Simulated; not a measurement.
# ZnFe: a trial structure relaxed

Where does ZnFe go from the start given, structure listed in a database for this formula (P4/mmm, No. 123)?

Method: DFT r2SCAN, scalar-relativistic, plane waves, PAW.

## 1. The starting structure

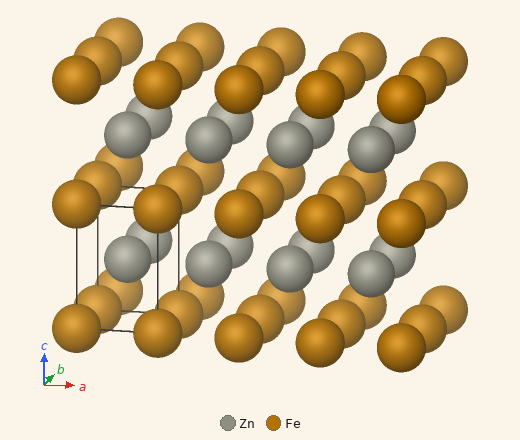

The starting structure, seen slightly off an axis (zinc grey, iron orange). 4×2×2 cells are drawn. Atoms on the faces are drawn again on the opposite ones.

Coordinates:

```xyz
2
Lattice="2.5416 0.0000 0.0000 0.0000 2.5416 0.0000 0.0000 0.0000 3.8702" Properties=species:S:1:pos:R:3 pbc="T T T"
Zn    1.2708    1.2708    1.9351
Fe    0.0000    0.0000    0.0000
```

## 2. Probe: one point at the start

File input.yaml:

```yaml
crystal:
  lattice:
    - [2.54160215, 0.0, 0.0]
    - [0.0, 2.54160215, 0.0]
    - [0.0, 0.0, 3.87015134]
  atoms:
    - { symbol: Zn, position: [0.5, 0.5, 0.5] }
    - { symbol: Fe, position: [0.0, 0.0, 0.0], spin: 4.0 }
basis:
  ecutwfc: 500
kpoints:
  mp_grid: { grid: [8, 8, 6] }
hamiltonian:
  xc: r2scan
scf:
  occupations: { method: gaussian, width: 0.1 }
  lower_state_search: "off"
output:
  forces: true
  stress: true
  eigenvalues: true
  populations: true
magnetization:
  spin_polarized: true
```

Launch:

```sh
dft run input.yaml --threads 1 --pin off --max-ram 2560MiB --backend cpu --events-out ev --progress --plain --runs-dir out
```

Log, cut to the lines that bear on the results:

```text
[...]
this state was not tested for a lower state beside it, because the mixer in use, unlike msr1, does not test its closes by its own steps (another_mixer; see scf.mixing.algorithm and scf.lower_state_search)
SCF converged after 17 iterations
Magnetization: 2.4550 μB (15.2275 up, 12.7725 down)
Absolute magnetization: 2.9675 μB (∫|ρ↑−ρ↓|, with the PAW one-centre terms)
Spin contamination: 0.1612 ħ² per cell (⟨S²⟩ above its minimum at these occupations)
Per-site moments (μB) at R_I (Å): [(-0.08395075836239736, 1.0484108868750002), (2.671020582864068, 1.0484108868750002)]
Free energy (F): -7811.583554 eV
[...]
E sigma→0 (E₀):  -7811.581190 eV
Entropy (-TS):   -0.004728 eV (-2.364 meV/atom)
Fermi energy:    15.174545 eV
[...]
--- Forces (eV/Å), atoms counted from 1 ---
  atom   1  Zn     0.00000000    -0.00000000     0.00000000
  atom   2  Fe    -0.00000000     0.00000000     0.00000000
[...]
--- Stress (GPa, compression-positive) ---
       -0.720197       0.000000       0.000000
        0.000000      -0.720197       0.000000
        0.000000       0.000000       0.699014
  P = ⅓ Tr σ = -0.2471 GPa (-2.471 kbar)
--- Band table (eV; the first three rows and the last of 120) ---
  k-point 0 ↑: bands = ["-77.1266", "-41.9665", "-41.6467", "-41.6467", "4.6913", "6.8181", "7.0132", "7.9318", "7.9318", "8.1936", "11.2132", "11.3762", "12.9404", "12.9404", "13.2386", "14.7288", "20.2404", "28.3266", "28.3266", "32.4413"]
[...]
--- Löwdin populations: 2 sites ---
  site symbol       q [e]    m [muB]
     0     Zn     11.2248    -0.0028
     1     Fe     16.0112     2.6734
  spilling = 0.027286 (of n_electrons = 28.000000)
```

Wall time 19 s (1 thread of Arm Neoverse V1, shared host); peak memory 0.4 GiB.

Site by site:

```
atom  moment in the atom's sphere (μB)  Löwdin electrons
 Zn1                             -0.08             11.22
 Fe2                              2.67             16.01
```

The Löwdin counts miss 0.76 of the 28 electrons, which the atomic orbitals do not span, so they are no charges.

The probe gives pressure -0.2 GPa, largest force 0.00 eV/Å, gap on this mesh none (metal). The gap decides the next run's mesh: 22×22×14 points.

## 3. The relaxation

File input.yaml:

```yaml
crystal:
  lattice:
    - [2.54160215, 0.0, 0.0]
    - [0.0, 2.54160215, 0.0]
    - [0.0, 0.0, 3.87015134]
  atoms:
    - { symbol: Zn, position: [0.5, 0.5, 0.5] }
    - { symbol: Fe, position: [0.0, 0.0, 0.0], spin: 2.94 }
basis:
  ecutwfc: 500
kpoints:
  mp_grid: { grid: [22, 22, 14] }
hamiltonian:
  xc: r2scan
scf:
  occupations: { method: gaussian, width: 0.1 }
output:
  forces: true
  stress: true
  eigenvalues: true
  populations: true
magnetization:
  spin_polarized: true
relax:
  adjacent_minimum: "off"
  f_tol: 0.01
  max_steps: 80
  cell: { stress_tol: 0.05 }
```

Launch:

```sh
dft run input.yaml --threads 1 --pin off --max-ram 2560MiB --backend cpu --events-out ev --progress --plain --runs-dir out
```

Log, cut to the lines that bear on the results:

```text
Warning: RAYON_NUM_THREADS=1 ignored (pool sized by the plan → 1); use --threads N
[...]
Pseudopotentials: kind: paw
Pseudopotential: Zn, paw, valence charge 12, recommended cutoff 500 eV (meta_gga), Zn.paw
Pseudopotential: Fe, paw, valence charge 16, recommended cutoff 500 eV (meta_gga), Fe.paw
Functional definition: r2SCAN
[...]
Crystal: 2 atoms, lattice volume = 25.000 Å³
Basis set: ecut = 500 eV, 651 PW (Γ), exchange–correlation on 80×80×120 points (64 copies of the dense FFT grid, shifted against one another)
Bands: 20, of which v1, the nominal top of the filled ones, is band 14 counted from 1 (13 counted from 0)
Symmetry: 16 space group operations
Space group: P4/mmm (ITA 123), of the structure as read, at distance tolerance 2.9e-5 Å
Magnetic group: BNS 123.339 (UNI 999), of the structure as read, at distance tolerance 2.9e-5 Å
k-points: 624 of 6776
[...]
Starting moments: Σ|m| = 2.94 μB on 1 of 2 sites
[...]
  P = ⅓ Tr σ = 0.0313 GPa (0.313 kbar)
--- Band table (eV; the first three rows and the last of 1248) ---
  k-point 0 ↑: bands = ["-77.2116", "-42.0278", "-41.7399", "-41.7399", "4.6788", "6.8216", "7.0117", "7.9454", "7.9454", "8.2112", "11.1215", "11.2456", "12.8946", "12.8946", "13.1795", "14.6334", "20.0832", "28.4223", "28.4223", "32.5007"]
[...]
--- Relaxed structure (3 steps of the walk, 3 accepted, 1 SCFs on fresh bases) ---
  F+E_penalty+E_count = -7811.58979914 eV   max|allowed force component| = 4.930e-32 eV/Å   (the final SCF, on the basis selected at the relaxed cell)
  cell:  # Å, volume = 25.0138 Å³
    - [2.5362817289094886, 2.0925557580039728e-35, 0.0]
    - [2.0925557580039728e-35, 2.5362817289094886, 0.0]
    - [0.0, 0.0, 3.8885307507274423]
  atoms:
    - { symbol: Zn, position: [0.5, 0.5, 0.49999999999999994] }
    - { symbol: Fe, position: [-3.7000105648235696e-38, -6.28363963558109e-89, 0.0] }
--- Löwdin populations: 2 sites ---
  site symbol       q [e]    m [muB]
     0     Zn     11.2274     0.0021
     1     Fe     16.0003     2.7263
  spilling = 0.027585 (of n_electrons = 28.000000)
```

Wall time 6.7 min (1 thread of Arm Neoverse V1, shared host); peak memory 0.94 GiB.

Relaxation path:

| step | energy from step 1 (eV/cell) | largest force component (eV/Å) | pressure (GPa) | volume (Å³) |
| --- | --- | --- | --- | --- |
| 1 | 0.0000 | 0.0000 | 0.06 | 25.00 |
| 2 | -0.0002 | 0.0000 | 0.01 | 25.01 |
| 3 | -0.0003 | 0.0000 | 0.03 | 25.01 |
| 4 | -0.0003 | 0.0000 | 0.03 | 25.01 |

Step 1 is the start. Step 4 repeats the geometry before it on a plane-wave basis chosen anew for that cell, so its energy need not be comparable with the rows above.

|  | before | after | change |
| --- | --- | --- | --- |
| a (Å) | 2.542 | 2.536 | -0.2 % |
| b (Å) | 2.542 | 2.536 | -0.2 % |
| c (Å) | 3.870 | 3.889 | +0.5 % |
| volume (Å³/atom) | 12.50 | 12.51 | +0.1 % |
| shortest distance (Å) | 2.542 | 2.536 | -0.2 % |
| space group (0.01 Å) | P4/mmm | P4/mmm | same |

Forces and stress were held to the start's 16 operations: a distortion of lower symmetry was not tested.

Per atom:

```csv
atom,moment in the atom's sphere (μB),Löwdin electrons
Zn1,-0.08,11.23
Fe2,2.72,16.00
```

The Löwdin counts miss 0.77 of the 28 electrons, which the atomic orbitals do not span, so they are no charges.

## 4. Changed: dispersion d4, preconditioner ldos

File input.yaml:

```yaml
crystal:
  lattice:
    - [2.5362817289, 0.0, 0.0]
    - [0.0, 2.5362817289, 0.0]
    - [0.0, 0.0, 3.8885307507]
  atoms:
    - { symbol: Zn, position: [0.5, 0.5, 0.5] }
    - { symbol: Fe, position: [0.0, 0.0, 0.0], spin: 2.94 }
basis:
  ecutwfc: 500
kpoints:
  mp_grid: { grid: [22, 22, 14] }
hamiltonian:
  xc: r2scan
  dispersion: d4
scf:
  occupations: { method: gaussian, width: 0.1 }
  mixing: { preconditioner: ldos }
output:
  forces: true
  eigenvalues: true
  stress: true
magnetization:
  spin_polarized: true
```

Launch:

```sh
dft run input.yaml --threads 1 --pin off --max-ram 2560MiB --backend cpu --events-out ev --progress --plain --runs-dir out
```

Log:

```text
Warning: RAYON_NUM_THREADS=1 ignored (pool sized by the plan → 1); use --threads N
Engine: dft, aarch64-unknown-linux-gnu
[... 4 set-up lines as earlier in the session ...]
  parameter k0 = 0.174
  parameter k1 = 0.065
  parameter a1 = 4.9479
  exchange = r2scan_x(k0 = k0, k1 = k1, a1 = a1)
  correlation = r2scan_c
Crystal: 2 atoms, lattice volume = 25.014 Å³
Basis set: ecut = 500 eV, 651 PW (Γ), exchange–correlation on 80×80×120 points (64 copies of the dense FFT grid, shifted against one another)
Bands: 20, of which v1, the nominal top of the filled ones, is band 14 counted from 1 (13 counted from 0)
[... 2 set-up lines as earlier in the session ...]
Magnetic group: BNS 123.339 (UNI 999), of the structure as read, at distance tolerance 2.9e-5 Å
k-points: 624 of 6776
Non-local potential: Zn, projectors of the file, l = 0: 2, l = 1: 2, l = 2: 3, l = 3: 1
Non-local potential: Fe, projectors of the file, l = 0: 3, l = 1: 2, l = 2: 3, l = 3: 1
PAW form: soft (Blöchl's): semilocal exchange-correlation on the pseudo side does not see the compensation charge
PAW frozen core: Zn, regenerated for the run's functional (the file was generated under x = pbe(κ = 0.804, μ = 0.2195149727645171), c = pbe(β = 0.06672455060314922))
PAW frozen core: Fe, regenerated for the run's functional (the file was generated under x = pbe(κ = 0.804, μ = 0.2195149727645171), c = pbe(β = 0.06672455060314922))
PAW one-centre angular grid: Zn, 590 points (default); XC on 261 of its mesh's 2673 points in the sphere
PAW one-centre angular grid: Fe, 590 points (default); XC on 160 Gauss nodes
Initial density: superposition of atomic densities (chi_scale 0.1, normalization cell)
Starting moments: Σ|m| = 2.94 μB on 1 of 2 sites
Initial wavefunctions: pseudopotential atomic-orbital guess
Functional: x = r2scan, c = r2scan; τ floored in thin density (d = 2e-4 eV/Å³)
spin=Collinear: LDOS preconditioning applied to the charge; magnetization (m = ρ↑ − ρ↓) channel mixes plain (no charge-response kernel on spin).
SCF iter   1: F=—  HF=-7811.303070 eV  |F-HF|=—  |Δ(HF+E_count)|=         —  Δρ=5.15e-2 (↑2.91e-2 ↓5.15e-2)  dr2=1.26e0  dr2_τ=7.08e-3  dr2_m=1.26e-1  M=2.710 μB ∫|m|=2.979 μB  β_m=1.00  ethr=3.10e-3  ⟨swp⟩=4.9  Hψ=105748  notcnv=0
Mixer restart at iter 1: flushing history
SCF iter   2: F=—  HF=-7811.379950 eV  |F-HF|=—  |Δ(HF+E_count)|=   7.69e-2  Δρ=1.68e-2 (↑1.15e-2 ↓1.68e-2)  dr2=2.10e-1  dr2_τ=1.52e-3  dr2_m=6.52e-3  M=2.626 μB ∫|m|=3.033 μB  β_m=1.00  ethr=3.10e-3  ⟨swp⟩=2.9  Hψ=55198  notcnv=0  defer=1597  κ⁻¹=1.0e0(r=1)
SCF iter   3: F=—  HF=-7811.627240 eV  |F-HF|=—  |Δ(HF+E_count)|=         —  Δρ=8.79e-3 (↑8.79e-3 ↓8.34e-3)  dr2=5.12e-2  dr2_τ=4.02e-4  dr2_m=6.91e-4  M=2.578 μB ∫|m|=3.047 μB  β_m=1.00  ethr=7.48e-4  ⟨swp⟩=2.2  Hψ=41030  notcnv=0  defer=1597
Mixer restart at iter 3: flushing history
SCF iter   4: F=—  HF=-7811.721865 eV  |F-HF|=—  |Δ(HF+E_count)|=   9.46e-2  Δρ=6.25e-3 (↑6.24e-3 ↓6.25e-3)  dr2=2.09e-2  dr2_τ=1.93e-4  dr2_m=1.31e-4  M=2.565 μB ∫|m|=3.041 μB  β_m=1.00  ethr=1.83e-4  ⟨swp⟩=2.0  Hψ=31493  notcnv=0  defer=1597  κ⁻¹=1.0e0(r=1)
SCF iter   5: F=—  HF=-7811.820554 eV  |F-HF|=—  |Δ(HF+E_count)|=   9.87e-2  Δρ=2.54e-3 (↑2.54e-3 ↓2.52e-3)  dr2=1.55e-3  dr2_τ=5.71e-5  dr2_m=2.93e-5  M=2.542 μB ∫|m|=3.031 μB  β_m=1.00  ethr=7.45e-5  ⟨swp⟩=2.1  Hψ=58293  notcnv=0  defer=1601  κ⁻¹=1.2e-2(r=2)
SCF iter   6: F=—  HF=-7811.830587 eV  |F-HF|=—  |Δ(HF+E_count)|=   1.00e-2  Δρ=1.54e-3 (↑1.44e-3 ↓1.54e-3)  dr2=5.84e-4  dr2_τ=1.94e-5  dr2_m=3.05e-5  M=2.533 μB ∫|m|=3.024 μB  β_m=1.00  ethr=5.52e-6  ⟨swp⟩=2.4  Hψ=42867  notcnv=0  defer=1600  κ⁻¹=7.0e-3(r=3)
SCF iter   7: F=—  HF=-7811.834064 eV  |F-HF|=—  |Δ(HF+E_count)|=   3.48e-3  Δρ=4.09e-4 (↑2.70e-4 ↓4.09e-4)  dr2=4.23e-5  dr2_τ=1.39e-6  dr2_m=5.49e-6  M=2.524 μB ∫|m|=3.016 μB  β_m=1.00  ethr=2.09e-6  ⟨swp⟩=2.0  Hψ=42857  notcnv=0  defer=1600  κ⁻¹=1.5e-3(r=4)
SCF iter   8: F=—  HF=-7811.834175 eV  |F-HF|=—  |Δ(HF+E_count)|=   1.11e-4  Δρ=1.67e-4 (↑1.16e-4 ↓1.67e-4)  dr2=9.56e-6  dr2_τ=1.26e-7  dr2_m=4.65e-7  M=2.522 μB ∫|m|=3.014 μB  β_m=1.00  ethr=1.51e-7  ⟨swp⟩=2.0  Hψ=37933  notcnv=0  defer=1600  κ⁻¹=6.7e-5(r=5)
SCF iter   9: F=—  HF=-7811.834238 eV  |F-HF|=—  |Δ(HF+E_count)|=   6.29e-5  Δρ=7.24e-5 (↑5.79e-5 ↓7.24e-5)  dr2=1.23e-6  dr2_τ=1.57e-8  dr2_m=5.45e-8  M=2.521 μB ∫|m|=3.013 μB  β_m=1.00  ethr=3.41e-8  ⟨swp⟩=2.0  Hψ=42477  notcnv=0  defer=1600  κ⁻¹=9.7e-6(r=6)
SCF iter  10: F=—  HF=-7811.834250 eV  |F-HF|=—  |Δ(HF+E_count)|=   1.14e-5  Δρ=3.98e-5 (↑3.60e-5 ↓3.98e-5)  dr2=4.32e-7  dr2_τ=7.09e-9  dr2_m=2.03e-8  M=2.521 μB ∫|m|=3.012 μB  β_m=1.00  ethr=4.38e-9  ⟨swp⟩=2.1  Hψ=42613  notcnv=0  defer=1600  κ⁻¹=3.1e-6(r=7)
SCF iter  11: F=—  HF=-7811.834251 eV  |F-HF|=—  |Δ(HF+E_count)|=   1.07e-6  Δρ=1.94e-5 (↑9.86e-6 ↓1.94e-5)  dr2=3.96e-8  dr2_τ=1.47e-9  dr2_m=1.66e-8  M=2.521 μB ∫|m|=3.012 μB  β_m=1.00  ethr=1.54e-9  ⟨swp⟩=2.0  Hψ=41663  notcnv=0  defer=1600  κ⁻¹=9.1e-7(r=8)
SCF iter  12: F=—  HF=-7811.834251 eV  |F-HF|=—  |Δ(HF+E_count)|=   1.96e-7  Δρ=5.30e-6 (↑4.30e-6 ↓5.30e-6)  dr2=6.52e-9  dr2_τ=9.38e-11  dr2_m=2.91e-10  M=2.520 μB ∫|m|=3.012 μB  β_m=1.00  ethr=1.41e-10  ⟨swp⟩=2.0  Hψ=42526  notcnv=0  defer=1600  κ⁻¹=3.0e-7(r=8)
SCF iter  13: F=-7811.834251 eV  HF=-7811.834251 eV  |F-HF|=1.16e-8  |Δ(HF+E_count)|=   1.89e-8  Δρ=3.86e-6 (↑2.58e-6 ↓3.86e-6)  dr2=3.14e-9  dr2_τ=4.08e-11  dr2_m=2.39e-10  M=2.520 μB ∫|m|=3.012 μB  ethr=2.33e-11  ⟨swp⟩=6.1  Hψ=100857  notcnv=0
SCF 1 converged in 13 iterations: F = -7811.834251 eV  dr2 = 3.14e-9
the search or the solves at the SCF's close seem to have found levels that the self-consistency loop had missed (the run counts 1). By its estimate they hold under 1e-12 electrons; where the run keeps them, the occupations were computed again with them
this state was not tested for a lower state beside it, because the mixer in use, unlike msr1, does not test its closes by its own steps (another_mixer; see scf.mixing.algorithm and scf.lower_state_search)
SCF converged after 13 iterations
Magnetization: 2.5204 μB (15.2602 up, 12.7398 down)
Absolute magnetization: 3.0129 μB (∫|ρ↑−ρ↓|, with the PAW one-centre terms)
Spin contamination: 0.1596 ħ² per cell (⟨S²⟩ above its minimum at these occupations)
Per-site moments (μB) at R_I (Å): [(-0.0794152262921244, 1.0462162131712502), (2.7246741034232143, 1.0462162131712502)]
Free energy (F): -7811.834251 eV
Harris-Foulkes:  -7811.834251 eV  (|F-HF|=1.16e-8)
Internal energy: -7811.830291 eV  (E = F + TS)
E sigma→0 (E₀):  -7811.832271 eV
Entropy (-TS):   -0.003960 eV (-1.980 meV/atom)
Fermi energy:    15.223181 eV
--- Per-component energies (eV) ---
  E_band       = -193.962083
  E_kinetic    = 479.880936
  E_local      = -3663.702924  (includes V_loc(G=0)·N_el)
  E_nonlocal   = 836.333349
  E_hartree    = 1542.395249
  E_xc         = -238.317942
  E_vxc        = -223.625515  (∫ρ·V_xc dr)
  E_paw        = -3223.895099  (= ΣΔE_a)
  E_vpaw       = -723.030504  (= ΣTr[D̂ρ^β])
  E_aug_tail   = 0.000204  (compensation charges beyond the density's cutoff)
  E_vtau       = 15.395068  (kinetic-family band-sum trace: ∫τ·v_τ [+ j·A + Jᵃ·Aᵃ] dr)
  E_ewald      = -3543.807519
  E_disp       = -0.244452  (pairwise vdW)
  E_core_change = -0.472094  (= ΣΔE_core)
  E_smearing   = -0.003960  (= −TS)
  E_closure    = -0.000000  (closes the sum)
  Σ components = -7811.834251   (vs F -7811.834251, Δ=0.00e0)
--- Forces (eV/Å), atoms counted from 1 ---
  atom   1  Zn     0.00000000    -0.00000000    -0.00000000
  atom   2  Fe    -0.00000000     0.00000000     0.00000000
  max |Σ_I F_I| component: 2.31e-29 eV/Å
--- Stress (GPa, compression-positive) ---
       -1.347802      -0.000000      -0.000000
       -0.000000      -1.347802      -0.000000
       -0.000000      -0.000000      -1.348193
  P = ⅓ Tr σ = -1.3479 GPa (-13.479 kbar)
--- Band table (eV; the first three rows and the last of 1248) ---
  k-point 0 ↑: bands = ["-77.2118", "-42.0279", "-41.7399", "-41.7399", "4.6788", "6.8216", "7.0117", "7.9454", "7.9454", "8.2112", "11.1214", "11.2456", "12.8946", "12.8946", "13.1795", "14.6334", "20.0832", "28.4223", "28.4223", "32.5007"]
  k-point 1 ↑: bands = ["-77.2118", "-42.0280", "-41.7398", "-41.7398", "4.7312", "6.8239", "7.0220", "7.9479", "7.9479", "8.2115", "11.0826", "11.2422", "12.8852", "12.8852", "13.1791", "14.3199", "20.5215", "28.5004", "28.5004", "32.4985"]
  k-point 2 ↑: bands = ["-77.2118", "-42.0282", "-41.7398", "-41.7398", "4.8857", "6.8303", "7.0534", "7.9548", "7.9548", "8.2122", "10.9490", "11.2325", "12.8587", "12.8587", "13.1779", "13.6175", "21.6167", "28.7318", "28.7318", "32.4922"]
  k-point 623 ↓: bands = ["-73.0628", "-37.9116", "-37.8999", "-37.8999", "6.7738", "7.3384", "7.3384", "8.0370", "8.5723", "12.7934", "13.4503", "13.4503", "16.2064", "17.4109", "21.0455", "21.0455", "21.0930", "21.2755", "21.2755", "22.1456"]
```

Wall time 2.3 min (1 thread of Arm Neoverse V1, shared host); peak memory 0.91 GiB.

| run | ending | energy change | pressure (GPa) | gap (eV) | abs. moment (μB) | force (eV/Å) | cycles | time |
| --- | --- | --- | --- | --- | --- | --- | --- | --- |
| step 3 | converged | 0 | 0.0 | 0.00 | 3.01 | 0.00 | - | 6.7 min |
| variant | converged | -122.2 meV/atom (offset of the dispersion model) | -1.3 | 0.00 | 3.01 | 0.00 | 13 | 2.3 min |

Changing the dispersion term and mixing moves the energy by -122.2 meV/atom, and the pressure goes from 0.0 to -1.3 GPa. The dispersion term adds attraction between atoms and pulls the pressure down.

## 5. Results

Formation energies count from the elements, computed with the same settings in runs not shown here.

| quantity | value |
| --- | --- |
| cell | a = 2.536 Å, b = 2.536 Å, c = 3.889 Å, α = 90.00°, β = 90.00°, γ = 90.00° |
| space group | P4/mmm (No. 123) |
| volume | 12.51 Å³/atom |
| gap on the mesh | none (metal) |
| formation energy from the elements | -0.013 eV/atom |
| largest moment | 2.72 μB |

What this shows: The space group stayed P4/mmm, and from the first guess the volume went from 12.50 to 12.51 Å³/atom. With -0.01 eV/atom it lies under the elements, which doesn't yet make it stable against other compounds of them. Other magnetic orders or occupations could lie lower; they were not searched in full.
